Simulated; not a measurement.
# LiCaF3, mode at Γ of 68.8i cm⁻¹, pattern of space group no. 38: energy from the parent against largest atomic shift, fitted and tested on a withheld row

System: LiCaF3, mode at Γ of 68.8i cm⁻¹, pattern of space group no. 38, 1 Li, 1 Ca and 3 F in the cell. Cell as run: a = 3.720, b = 3.720, c = 3.720 Å, angles 90.0, 90.0, 90.0°, 5 atoms. From the study “What LiCaF3 (Pm-3m) distorts into”.

Method: DFT PBE+D3(BJ), scalar-relativistic, plane waves, PAW. Settings shared by all rows: cutoff 420 eV. How so shallow a well moves with the k mesh was not tested. Of the 3 patterns followed to their end from this parent, this one ends 1.41 meV/atom above the lowest, P4mm. Another end point lies within 1 meV/atom; how such a difference moves with mesh and cutoff was not tested. Each path keeps the symmetry of its pattern, so a lower phase may lie along a pattern not tried.

Results; the value marked ? is withheld:

```
largest atomic shift (Å)  energy from the parent (meV/atom)
                       0                               0.00
                    0.04                              -0.18
                    0.08                              -0.59
                    0.14                              -0.77
                    0.22                                  ?
                    0.32                              34.31
```

Q: Choose a law, fit it, and give the withheld energy from the parent (largest atomic shift = 0.22 Å).

**Law.** Measured from the parent, where it is zero, the energy is expanded in even powers of the amplitude, as for a mode whose two signs are alike. In symbols, E = c2 u² + c4 u⁴ + c6 u⁶, with energy from the parent in meV/atom.

**Fit.** Least squares on 4 rows gives c2 = -117.361, c4 = 3880.81 and c6 = 5247.64.

```csv
largest atomic shift (Å),computed,fit,computed − fit
0.04,-0.18,-0.178,-0.002
0.08,-0.59,-0.591,0.001
0.14,-0.77,-0.770,0.000
0.32,34.31,34.310,0.000
```

The quadratic term is negative, so the parent is unstable along this mode; the fit's minimum lies at u = 0.121 Å, 0.87 meV/atom down.

**Prediction.** At largest atomic shift = 0.22 Å the law predicts 4.006 meV/atom. The computed value is 3.97 meV/atom, 0.036 below the prediction. The row lies between fitted rows, so this is an interpolation.

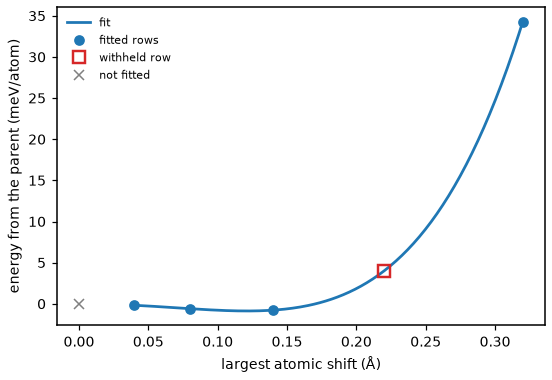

The rows, the fitted law and the withheld row.

Measured cost of this study's runs, whether or not they are used above (PBE+D3(BJ), LiCaF3, 5 atoms, cutoff 420 eV):

| run | k-mesh | hardware | runs | wall time |
| --- | --- | --- | --- | --- |
| SCF | 6×6×6 | 4 threads of Arm Neoverse N1, shared host | 1 | 1.3 s |
| cell relaxation | 6×6×6 | 4 threads of Arm Neoverse N1, shared host | 3 | 8.2 to 41 s each |
| cell relaxation | 8×8×8 | 4 threads of Arm Neoverse N1, shared host | 3 | 7.8 s to 4 min each |
| DFPT phonons and Raman tensors | 8×8×8 | 4 threads of Arm Neoverse N1, shared host | 1 | 4.3 min |
| SCF | 8×8×8 | 4 threads of Arm Neoverse N1, shared host | 18 | 1.9 to 20 s each |
| SCF | 8×8×8 | 4 threads of Arm Neoverse N1, overloaded host | 1 | 11 s |
| DFPT phonons and Raman tensors | 6×6×6 | 4 threads of Arm Neoverse N1, shared host | 2 | 4.9 to 5 min each |

[Logs are printed without paths, hosts, clocks, repeated set-up lines and the standing remarks that a program may print on its own settings, such as how far it seeks lower states.]

[Hosts, paths, dates, database ids (printed as entryN), source tags and the programs' standing remarks are cut or masked in the printed files.]
